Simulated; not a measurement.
# Single-point calculation, with input and output: Ir

System: Ir (4 atoms in the cell).
Method: DFT PBE, scalar-relativistic, plane waves, PAW, no spin polarisation.

The structure derives from an entry of the Crystallography Open Database. It belongs to a series of runs on one base structure; here: all atoms moved at random, sigma 0.1 A a component. Figures and captions count atoms from 1; the log counts them from 0 in places.

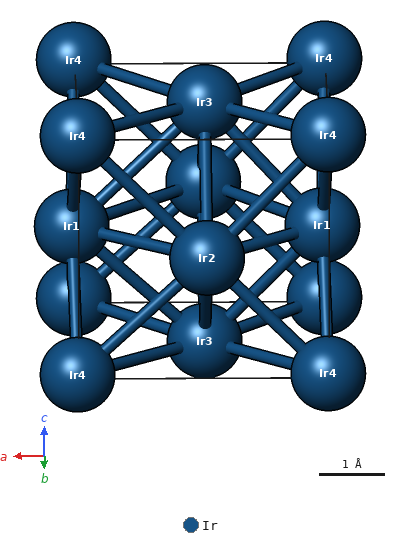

*The structure as given in the input (ball-and-stick view of the cell of the calculation, seen at an oblique angle; atoms are numbered from 1 in the order of the input).*

Near neighbours in the crystal (not all of them lie inside the picture): Ir has 12 Ir at 2.41 to 3.07 Å.

Input file:
```yaml
crystal:
  lattice:
    - [3.8706569859, 0.0, 0.0]
    - [0.0, -3.8706569859, 0.0]
    - [0.0, 0.0, -3.8706569859]
  atoms:
    - { symbol: Ir, position: [0.0205690586, 0.5607131781, 0.4986854049] }
    - { symbol: Ir, position: [0.4865899413, -0.0268729973, 0.4959039572] }
    - { symbol: Ir, position: [0.4890638668, 0.4718089673, -0.0108504157] }
    - { symbol: Ir, position: [0.0037771333, -0.005649148, 0.0162610536] }
basis:
  ecutwfc: 420
kpoints:
  mp_grid: { grid: [10, 10, 10] }
hamiltonian:
  xc: pbe
scf:
  occupations: { method: gaussian, width: 0.15 }
output:
  forces: true
  stress: true
  eigenvalues: true
  write_density: true
  write_potential: true
  elf: true
  volumetric_format: npy
```

Run as:
```bash
dft run input.yaml --threads 1 --pin off --max-ram 2560MiB --backend cpu --events-out ev --progress --plain --runs-dir out
```

The program's output:
```
Engine: dft, x86_64-unknown-linux-gnu
Pseudopotentials: kind: paw
Pseudopotential: Ir, paw, valence charge 17, recommended cutoff 420 eV (normal), Ir.paw
Functional definition: PBE
  parameter kappa = 0.804
  parameter beta = 0.06672455060314922
  exchange = pbe_x(kappa = kappa, mu = beta*pi^2/3)
  correlation = pbe_c(beta = beta)
Crystal: 4 atoms, lattice volume = 57.990 Å³
Basis set: ecut = 420 eV, 1141 PW (Γ), exchange–correlation on 54×54×54 points (8 copies of the dense FFT grid, shifted against one another)
Bands: 41, of which v1, the nominal top of the filled ones, is band 34 counted from 1 (33 counted from 0)
Symmetry: 1 space group operations
Space group: P1 (ITA 1), of the structure as read, at distance tolerance 3.9e-5 Å
k-points: 504 of 1000 (time reversal used)
Non-local potential: Ir, projectors of the file, l = 0: 3, l = 1: 2, l = 2: 2, l = 3: 1
PAW form: soft (Blöchl's): semilocal exchange-correlation on the pseudo side does not see the compensation charge
PAW one-centre angular grid: Ir, 590 points (default); XC on 64 Gauss nodes
Initial density: superposition of atomic densities (neutral atoms: chi_scale 0, normalization atom), corrected by the library's trained network
Initial wavefunctions: pseudopotential atomic-orbital guess
Functional: x = pbe(κ = 0.804, μ = 0.2195149727645171), c = pbe(β = 0.06672455060314922)
SCF iter   1: F=—  HF=-47740.363708 eV  |F-HF|=—  |Δ(HF+E_count)|=         —  Δρ=7.24e-3  dr2=1.32e-2  ethr=1.77e-3  ⟨swp⟩=5.5  Hψ=68935  notcnv=0
preconditioner: auto → Kerker (q_TF=auto, 2.802 Å⁻¹)  [metal: Δε(μ)=0.002 eV  Ē_g=7.065 eV  σ=0.150 eV  W_gap=0.01  n_scr=18 (ndim 8)  ℏωp=29.3 eV  f_vac=0.000  D(μ)=3.92/eV (n_scr^D=32)]
SCF iter   2: F=—  HF=-47740.368400 eV  |F-HF|=—  |Δ(HF+E_count)|=   4.69e-3  Δρ=4.05e-3  dr2=4.23e-3  ethr=1.94e-5  ⟨swp⟩=1.9  Hψ=31031  notcnv=0
SCF iter   3: F=—  HF=-47740.369721 eV  |F-HF|=—  |Δ(HF+E_count)|=   1.32e-3  Δρ=3.94e-4  dr2=8.81e-5  ethr=6.22e-6  ⟨swp⟩=2.5  Hψ=28462  notcnv=0
SCF iter   4: F=—  HF=-47740.369724 eV  |F-HF|=—  |Δ(HF+E_count)|=   2.83e-6  Δρ=1.03e-4  dr2=9.01e-6  ethr=1.30e-7  ⟨swp⟩=2.2  Hψ=28576  notcnv=0
SCF iter   5: F=—  HF=-47740.369723 eV  |F-HF|=—  |Δ(HF+E_count)|=   1.59e-6  Δρ=3.00e-5  dr2=5.74e-7  ethr=1.32e-8  ⟨swp⟩=2.0  Hψ=28836  notcnv=0
SCF iter   6: F=-47740.369723 eV  HF=-47740.369723 eV  |F-HF|=4.13e-9  |Δ(HF+E_count)|=   6.11e-8  Δρ=5.40e-6  dr2=1.63e-8  ethr=1.47e-10  ⟨swp⟩=10.7  Hψ=126141  notcnv=0
SCF 1 converged in 6 iterations: F = -47740.369723 eV  dr2 = 1.63e-8
  greatest PAW one-centre occupation: 1.000 electrons in one spin orbital (limit 2), on the Ir atom at site 0 (counted from 0), in its partial waves of l = 0
SCF converged after 6 iterations
Free energy (F): -47740.369723 eV
Harris-Foulkes:  -47740.369723 eV  (|F-HF|=4.13e-9)
Internal energy: -47740.325307 eV  (E = F + TS)
E sigma→0 (E₀):  -47740.347515 eV
Entropy (-TS):   -0.044415 eV (-11.104 meV/atom)
Fermi energy:    25.122763 eV
--- Per-component energies (eV) ---
  E_band       = -377.815965
  E_kinetic    = 2494.002208
  E_local      = -4470.028565  (includes V_loc(G=0)·N_el)
  E_nonlocal   = 291.382501
  E_hartree    = 1718.021036
  E_xc         = -1072.406620
  E_vxc        = -1201.109161  (∫ρ·V_xc dr)
  E_paw        = -36894.110536  (= ΣΔE_a)
  E_vpaw       = -928.104557  (= ΣTr[D̂ρ^β])
  E_aug_tail   = 0.000243  (compensation charges beyond the density's cutoff)
  E_ewald      = -9807.185575
  E_smearing   = -0.044415  (= −TS)
  E_closure    = -0.000000  (closes the sum)
  Σ components = -47740.369723   (vs F -47740.369723, Δ=0.00e0)
--- Forces (eV/Å), atoms counted from 1 ---
  atom   1  Ir    -2.44468292     4.75396731    -0.41347980
  atom   2  Ir     2.10850305    -2.66717062    -0.35148440
  atom   3  Ir     1.03180396    -0.96240010    -0.45739386
  atom   4  Ir    -0.69563086    -1.12441918     1.22235211
  max |Σ_I F_I| component: 2.26e-5 eV/Å
--- Stress (GPa, compression-positive) ---
       12.412933      -7.852145      -1.500201
       -7.852146      14.220895      -2.799371
       -1.500201      -2.799371       6.301160
  P = ⅓ Tr σ = 10.9783 GPa (109.783 kbar)
--- Band table (eV; the first three rows and the last of 504) ---
  k-point 0: bands = ["-67.8247", "-67.7182", "-67.6698", "-67.6041", "-25.1730", "-25.0344", "-24.9494", "-24.6017", "-24.5809", "-24.5509", "-24.5290", "-24.4871", "-24.4786", "-24.2527", "-24.2475", "-24.2290", "14.1878", "17.2470", "17.3848", "17.4555", "17.7861", "17.9880", "18.0342", "21.0134", "21.0883", "21.5835", "23.4920", "23.9076", "24.9254", "25.6691", "25.8408", "25.8749", "26.0410", "26.2827", "26.3963", "26.5197", "26.5649", "26.8959", "26.9344", "27.9672", "34.5050"]
  k-point 1: bands = ["-67.8236", "-67.7181", "-67.6709", "-67.6042", "-25.1669", "-25.0223", "-24.9401", "-24.6124", "-24.5904", "-24.5511", "-24.5293", "-24.4830", "-24.4675", "-24.2682", "-24.2532", "-24.2343", "14.3340", "17.3288", "17.4580", "17.5499", "17.8527", "18.0761", "18.1478", "20.9818", "21.0872", "21.6555", "23.3725", "23.7979", "24.5529", "24.9610", "25.4459", "25.6614", "25.8139", "26.0430", "26.2575", "26.3874", "26.4073", "26.5409", "28.0624", "28.6374", "34.1516"]
  k-point 2: bands = ["-67.8207", "-67.7179", "-67.6737", "-67.6046", "-25.1502", "-24.9891", "-24.9126", "-24.6348", "-24.6149", "-24.5563", "-24.5311", "-24.4658", "-24.4451", "-24.3128", "-24.2679", "-24.2495", "14.7618", "17.5126", "17.7027", "17.8260", "18.0368", "18.3518", "18.4664", "20.6867", "21.2966", "21.8658", "22.8294", "23.3168", "23.7892", "24.1832", "24.6031", "25.0209", "25.2319", "25.4707", "25.7287", "25.9171", "26.4539", "26.5615", "29.5682", "29.8973", "33.5567"]
  k-point 503: bands = ["-67.7961", "-67.7325", "-67.6760", "-67.6116", "-25.2409", "-25.0750", "-25.0117", "-24.9767", "-24.4253", "-24.3924", "-24.3751", "-24.3711", "-24.3624", "-24.3146", "-24.3117", "-24.3013", "17.0652", "17.1538", "17.1976", "17.2791", "20.6198", "20.6515", "20.8936", "21.2036", "21.2470", "21.3509", "21.4358", "21.5754", "24.0446", "24.1788", "24.2846", "24.3275", "25.1814", "25.6383", "25.8519", "25.8906", "25.9168", "26.1412", "26.1821", "26.3246", "31.5318"]
```

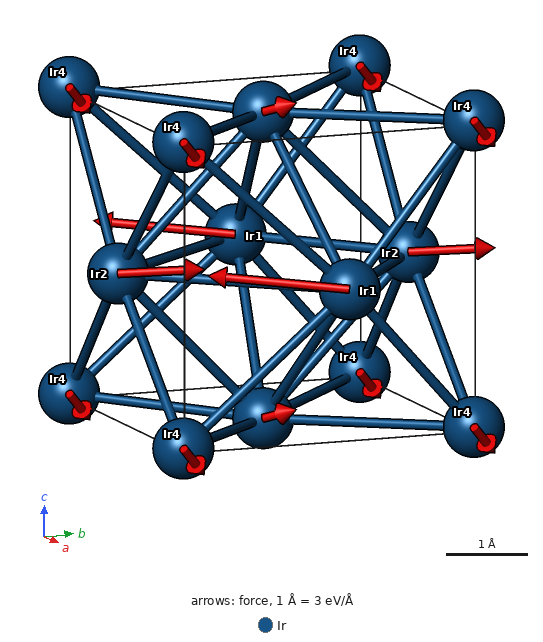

*Forces on the atoms as red arrows (ball-and-stick view of the cell of the calculation, seen slightly off an axis; atoms are numbered from 1 in the order of the input).*

The largest act on Ir1 (5.36 eV/Å); Ir2 (3.42 eV/Å); Ir4 (1.80 eV/Å). The geometry is not a stationary point of this energy.

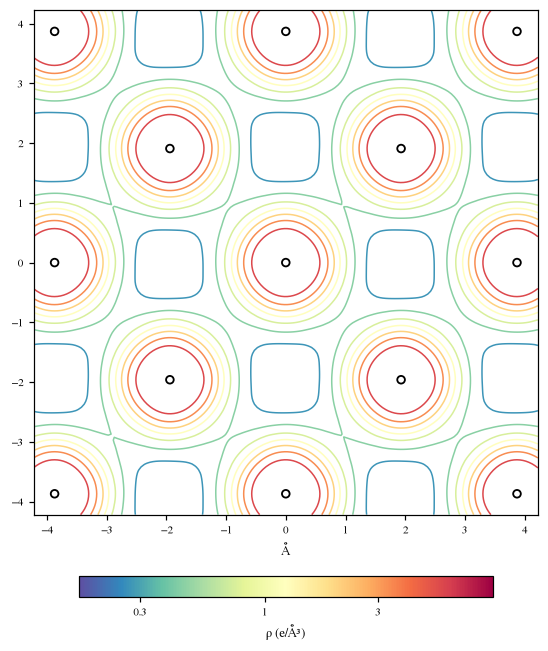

*Valence electron density on the (100) plane of the conventional cell. Circles mark the nuclei in the plane (Ir).*

The section cuts through Ir sites. Ir–Ir (2.71 Å): ρ is about 0.45 e/Å³ halfway. Ir–Ir (2.75 Å): ρ is about 0.42 e/Å³ halfway. Away from the nuclei the density in this plane falls to 0.17 e/Å³ at its lowest. In a PAW calculation such maps are meaningful between the atoms, not at the nuclei.

Summary:

```csv
quantity,value
outcome,converged
space group (tolerance 0.01 Å),P1 (1)
electrons treated,68
free energy,−47740.3697 eV
Fermi energy,25.123 eV
gap on the k-point mesh,none (metallic)
pressure,10.98 GPa
largest force (length of the vector),5.362 eV/Å
hardware,"1 thread of Intel Xeon @ 2.50GHz (Skylake/Cascade Lake), 189 GiB of memory available, shared host"
wall time,3.8 min
peak memory,0.98 GiB
```

Spin–orbit coupling is left out, which matters for Ir.
